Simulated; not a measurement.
# NaI (Fm-3m): Na_i (8-fold void), q = 0, part 2 of 2

How does the lattice of NaI (Fm-3m) respond to Na_i (8-fold void) at charge 0, and which states lie at the filling edge? The model is a cell of 54 host atoms with 1 Na put in.

Plane-wave PAW DFT, PBEsol; relaxation and single points of a defect supercell.

So far: Starting point; Relaxing the atoms, PBEsol.

## Step 3: Single point

Level of this step: plane-wave PAW DFT, PBEsol; single point of a neutral defect supercell on the structure relaxed with PBEsol; PAW set soft_1.

Defect states can disperse in a cell of this size, so the energy is taken again at a 2×2×2 shifted mesh, on the relaxed structure. This run also reports how far each state near the gap is spread, and the spin density at the nuclei.

The sampling is now a 2×2×2 shifted mesh.

The input, q0_M1.point/input.yaml:

```yaml
crystal:
  checkpoint: "../q0_M1.relax.run"
  host: checkpoint
basis:
  ecutwfc: 420
  xc_grid: 2
hamiltonian:
  xc: pbesol
  pseudopotentials: { kind: paw, paw: { folder: soft_1 }, xc_functional: pbe }
kpoints:
  mp_grid: { grid: [2, 2, 2], shift: [0.5, 0.5, 0.5] }
magnetization:
  spin_polarized: true
  initial_magnetization: 1
  spin_locking: { lock_magnetization: hard }
scf:
  occupations: { method: fermi_dirac, width: 0.01 }
  max_iter: 100
output:
  forces: true
  eigenvalues: true
  charged_corrections:
    epsilon: 3.48
    static_epsilon: 7.34
    defect_position: [0.75, 0.083333, 0.75]
  eigenstates: { localisation: true }
  populations: true
  efg: {}
  band_densities: [{ bands: [v1, v1] }, { bands: [c1, c1] }]
  write_density: true
  write_potential: true
  volumetric_format: npy
checkpoint:
  read: "../q0_M1.relax.run"
  write: "../q0_M1.point.run"
  compress: false
  write_wavefunctions: false
  write_every: 100000
```

Started as:

```bash
$ dft run input.yaml --threads 4 --pin off --max-ram 15073MiB --backend cpu --events-out ev --progress --plain --runs-dir out
```

Numbers of over 12 decimals in the logs are rounded to 6 here.

Log:

```text
[...]
crystal.checkpoint: the structure is that of <dir>, a `relax` run, at its step 5: its result, under pbesol at a charge of 0 e; 55 atoms read, 0 with a starting moment; crystal.structure_sha256 for this input is
I: output.efg is read without spin–orbit coupling, which moves field gradients at and beside such atoms by some per cent and up to a factor of two; PAW files take it under magnetization.noncollinear and magnetization.spin_orbit
[...]
Crystal: 55 atoms, lattice volume = 1771.634 Å³
Basis set: ecut = 420 eV, 34621 PW (Γ), exchange–correlation on 192×192×192 points (8 copies of the dense FFT grid, shifted against one another)
Bands: 428, of which v1, the nominal top of the filled ones, is band 356 counted from 1 (355 counted from 0)
Symmetry: 1 space group operations
[...]
k-points: 4 of 8 (time reversal used)
[...]
Starting moments: Σ|m| = 1 μB on 55 of 55 sites; this step starts from the density that it was given
[...]
SCF iter   9: F=-242064.817121 eV  HF=-242064.817121 eV  |F-HF|=0.00e0  |Δ(HF+E_count)|=  1.75e-10  Δρ=3.47e-8 (↑3.47e-8 ↓3.36e-8)  dr2=1.16e-10  dr2_m=4.62e-13  M=1.000 μB ∫|m|=1.025 μB  ethr=1.00e-12  ⟨swp⟩=5.4  Hψ=17467  notcnv=0
SCF 1 converged in 9 iterations: F = -242064.817121 eV  dr2 = 1.16e-10
[...]
SCF converged after 9 iterations
Stability checked in part: among states of this total moment the steps that led to this state did not find it unstable. No probe was made; neither looks for a lower state of another moment (fixed_total_moment; see scf.lower_state_search)
an eigenvalue changed by more than its tolerance at an iteration that met the thresholds in force, so the SCF went on 2 times: the last check was not made
the last check of whether an eigenvalue changes by more than its tolerance under the output density was not made (no_room)
Magnetization: 1.0000 μB (356.0000 up, 355.0000 down)
Absolute magnetization: 1.0171 μB (∫|ρ↑−ρ↓|, with the PAW one-centre terms)
[...]
Per-site moments (μB) at R_I (Å): [(0.00748043, 1.300573), (0.00474647, 1.315600), (0.00733773, 1.301484), [... 52 left out ...]
Free energy (F): -242064.817121 eV
[...]
Internal energy: -242064.817112 eV  (E = F + TS)
E sigma→0 (E₀):  -242064.817117 eV
Entropy (-TS):   -0.000009 eV (-0.000 meV/atom)
Fermi energy:    7.406625 (↑ 7.742478, ↓ 5.244930) eV
[...]
--- Forces (eV/Å), atoms counted from 1 ---
  atom   1  Na     0.00149127    -0.02000840     0.00084327
  atom   2  I      0.00084567    -0.00165950     0.00048136
  [... 2 atoms left out ...]
  atom   5  Na     0.01921115    -0.01592626    -0.01578923
  [... 18 atoms left out ...]
  atom  24  I      0.04011973    -0.03716692    -0.03638535
  [... 3 atoms left out ...]
  atom  28  I      0.00688047    -0.02289268     0.00612462
  [... 8 atoms left out ...]
  atom  37  Na    -0.01711764    -0.01886893     0.02028486
  [... 2 atoms left out ...]
  atom  40  I     -0.04077131    -0.03907888     0.04231862
  atom  41  Na     0.01737713     0.01561027     0.01413204
  atom  42  I      0.03655664     0.03905319     0.03962142
  [... 4 atoms left out ...]
  atom  47  Na    -0.01608035     0.01904421    -0.01727764
  [... 6 atoms left out ...]
  atom  54  I     -0.03902037     0.04266145    -0.03826602
  atom  55  Na    -0.00107951    -0.00158842    -0.00140614
  max |Σ_I F_I| component: 2.49e-7 eV/Å
--- PAW observables at the nuclei: V_zz in 10²¹ V/m², potentials from the cell's mean, atoms counted from 1 ---
  [... 8 lines on atoms farther from the defect left out ...]
  atom   5  Na V_zz =    +0.433951   η = 0.0238   by run symmetry: allowed
            electrostatic potential = -976.278694 V   contact ρ = 5895.557080 e/Å³   contact ρ_s (e/Å³): all electrons +0.397616, valence +0.384887
  [... 36 lines on atoms farther from the defect left out ...]
  atom  24  I  V_zz =    +4.125513   η = 0.0289   by run symmetry: allowed
[...]
atom  28  I  V_zz =    +2.311761   η = 0.6547   by run symmetry: allowed
[...]
atom  37  Na V_zz =    +0.445563   η = 0.0167   by run symmetry: allowed
[...]
atom  40  I  V_zz =    +4.162982   η = 0.0390   by run symmetry: allowed
[...]
atom  41  Na V_zz =    +0.451503   η = 0.0043   by run symmetry: allowed
[...]
atom  42  I  V_zz =    +4.619506   η = 0.0102   by run symmetry: allowed
[...]
atom  47  Na V_zz =    +0.439721   η = 0.0194   by run symmetry: allowed
[...]
atom  54  I  V_zz =    +4.119352   η = 0.0405   by run symmetry: allowed
[...]
atom  55  Na V_zz =    -0.020576   η = 0.6931   by run symmetry: allowed
[...]
--- Band table (eV; the first three rows and the last of 8) ---
[...]
[... further k-points left out ...]
--- Löwdin populations: 55 sites ---
  site symbol       q [e]    m [muB]
     0     Na      8.4090     0.0227
     1      I     17.5699     0.0069
  [... 2 atoms left out ...]
     4     Na      8.4207     0.0467
  [... 18 atoms left out ...]
    23      I     17.5576     0.0157
  [... 3 atoms left out ...]
    27      I     17.5656     0.0083
  [... 8 atoms left out ...]
    36     Na      8.4221     0.0486
  [... 2 atoms left out ...]
    39      I     17.5574     0.0156
    40     Na      8.4254     0.0523
    41      I     17.5570     0.0151
  [... 4 atoms left out ...]
    46     Na      8.4213     0.0475
  [... 6 atoms left out ...]
    53      I     17.5574     0.0157
    54     Na      8.4913     0.0837
  spilling = 0.001706 (of n_electrons = 711.000000)
--- Band densities, each state counted as filled ---
  window                                       electrons  max residual (eV)  cut levels
  bands: [v1, v1]                    1.000000 + 1.000000             1.3e-4           0
  bands: [c1, c1]                    1.000000 + 1.000000             6.9e-5           0
```

The job ended after 11 min (4 threads of Arm Neoverse V2, shared host; peak memory 13 GiB).

Under PBEsol at a 2×2×2 shifted mesh the largest force component on this structure is 0.04 eV/Å.

States next to the filling edge at the first k-point, on the run's own zero (eigenstates.tsv). The participation number counts the atoms that a state is spread over, of 55; bands count from 0.

```
spin  band  energy (eV)  occupation  participation  largest share on  share
down   349        3.108        1.00           20.3               I34   0.11
down   350        3.122        1.00           23.9               I44   0.06
down   351        3.183        1.00           27.5               I44   0.07
down   352        3.183        1.00           27.4               I12   0.07
down   353        3.314        1.00           30.1                I6   0.05
down   354        3.314        1.00           30.1               I38   0.05
down   355        7.169        0.00           51.7              Na41   0.03
down   356        8.109        0.00           26.1              Na41   0.12
down   357        8.146        0.00           31.4              Na41   0.08
down   358        8.159        0.00           22.2              Na37   0.13
down   359        8.161        0.00           20.8               Na5   0.16
  up   350        3.117        1.00           24.0               I44   0.06
  up   351        3.178        1.00           27.4               I44   0.07
  up   352        3.178        1.00           27.4               I12   0.07
  up   353        3.309        1.00           30.0                I6   0.05
  up   354        3.309        1.00           30.1               I38   0.05
  up   355        7.111        1.00           50.5              Na55   0.03
  up   356        8.027        0.00           19.2              Na41   0.17
  up   357        8.071        0.00           23.7              Na37   0.15
  up   358        8.077        0.00           19.4              Na47   0.16
  up   359        8.080        0.00           15.7               Na5   0.20
  up   360        8.276        0.00           48.5              Na39   0.03
```

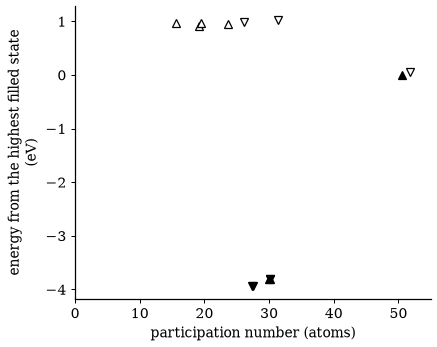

States next to the filling edge at the first k-point: energy against spread. Filled marks are occupied, open marks empty; triangles up and down are the spins.

Valence electrons by atom (Löwdin), nearest atoms first, with the excess over far atoms of the same element, which can also hold differences between inequivalent host sites (the log counts sites from 0):

```csv
atom,distance from the centre (Å),electrons,excess
Na55,0.01,8.491,0.087
I40,2.88,17.557,-0.011
I42,2.89,17.557,-0.011
I24,2.90,17.558,-0.011
I54,2.90,17.557,-0.011
Na47,3.19,8.421,0.017
Na5,3.19,8.421,0.016
Na41,3.19,8.425,0.021
```

The atoms' spheres hold 0.39 of the 1 μB, none over 0.02 μB.

Contact couplings A = (2/3) μ0 ge μB gN μN ρs / (2S h), for each element's most abundant magnetic isotope:

| atom | isotope | distance from the centre (Å) | contact spin density (e/Å³) | A (MHz) |
| --- | --- | --- | --- | --- |
| I42 | 127I | 2.89 | 5.44 | 725.6 |
| I54 | 127I | 2.90 | 5.34 | 712.5 |
| I24 | 127I | 2.90 | 5.33 | 711.3 |
| I40 | 127I | 2.88 | 5.31 | 709.2 |
| I52 | 127I | 5.37 | 2.52 | 335.6 |
| I22 | 127I | 5.36 | 2.51 | 335.3 |
| I36 | 127I | 5.36 | 2.51 | 334.9 |
| I50 | 127I | 5.37 | 2.37 | 316.6 |
| I20 | 127I | 5.37 | 2.37 | 316.2 |
| I46 | 127I | 5.36 | 2.36 | 314.6 |

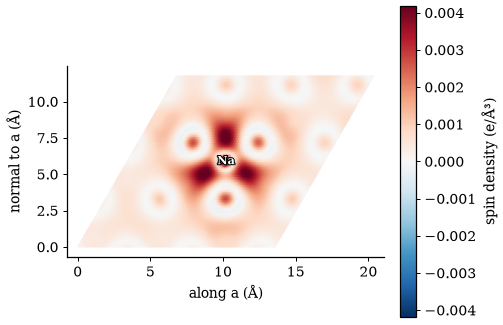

Spin density in the ac plane at fractional y = 0.083, through the centre, with atoms of Na within 0.45 Å of it.

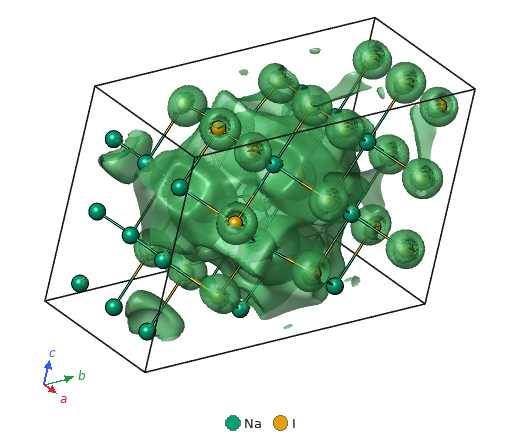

Surfaces of spin density = ±7.9e-4 e/Å³, which hold about 50 % of the integral of its size. The two colours are the two signs. Bonds to atoms that aren't drawn are left out.

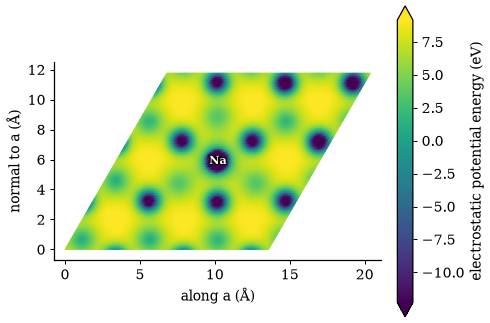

Electrostatic potential energy in the ac plane at fractional y = 0.083, through the centre, with atoms of Na within 0.45 Å of it. With pseudopotentials it is smooth inside the atoms' cores, unlike the true potential.

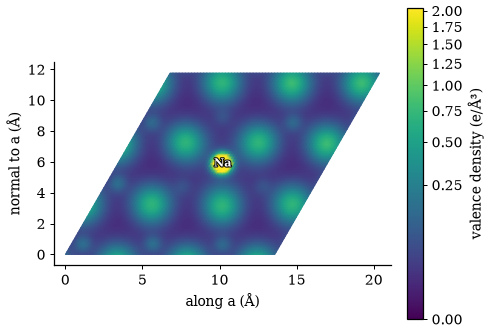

Valence density in the ac plane at fractional y = 0.083, through the centre, with atoms of Na within 0.45 Å of it. It is the smooth field of the valence electrons, not physical close to the nuclei. The colour scale is stretched toward low values.

From the caveats of place-levels on the PBEsol run of this state at a 2×2×2 shifted mesh, each cut to its opening words:

- charge 0 (1 μB): a band-filling correction moves a carrier to the host's band edge, which changes its energy by -0.323 eV
- charge 0 (1 μB): its displacements don't fall off away from the defect: farther atoms stand 0.038 Å off the host's places
- charge 0 (1 μB): its moments are held at its close (magnetization.spin_locking), by a field of 0.238 eV a Bohr magneton, and its energy and levels are of the state that this [...]

## Step 4: What came out

```json
{"charge": "0", "total moment": "1.00 μB, locked in the input", "energy gained in the first finished relaxation of this state as set up": "0.95 eV, from the start as set up", "largest displacement from the places given at the start": "0.43 Å", "neighbours of Na55": "I 2.89, I 2.89, I 2.89, I 2.89, Na 3.19, Na 3.19, Na 3.19, Na 3.20 Å", "states at the filling edge": "highest filled above lowest empty"}
```

**Reading.** At charge 0 the cell relaxes by 0.95 eV from its start (a figure that depends in part on that start) in its first finished relaxation; after the last one (PBEsol) atoms stand up to 0.43 Å from the places given at the start. place-levels (PBEsol) holds charge 0 at 1 μB, and puts (+1/0) at 3.62 eV (with band filling) (no change of the lowest state) and (0/−1) at 3.61 eV (with band filling) (no change of the lowest state) above the valence top, with a gap of 3.59 eV. The energy fell by 0.949 eV from the randomly displaced start; against the sites as typed, Na37 ends farthest off, by 0.43 Å, once the mean shift is taken out. Under PBEsol at a 2×2×2 shifted mesh, the highest filled level lies above the lowest empty one, over k-points or spin channels, under a smearing of 0.01 eV. Under PBEsol at a 2×2×2 shifted mesh, the place-levels run that reads this state adds a band-filling term of -0.32 eV, which it does where it finds carriers beyond a band edge of the host. Under PBEsol the spin or a carrier reads as spread out; as far as it is, those hyperfine couplings shrink as the cell grows and aren't those of a centre alone. Keep in mind: PBEsol makes the gap too small and tends to spread out bound carriers; spin–orbit coupling, which can matter with heavy atoms, is left out.

[Logs are printed without paths, hosts, clocks, repeated set-up lines and the standing remarks that a program may print on its own settings, such as how far it seeks lower states.]

[Hosts, paths, dates, database ids (printed as entryN), source tags and the programs' standing remarks are cut or masked in the printed files.]

[A defect's name tells the site on which it was built; relaxed atoms can leave that site.]

[For some hosts the program warned that the k-mesh of the response run may be too coarse for force constants and the static dielectric constant; such warnings are not shown here.]
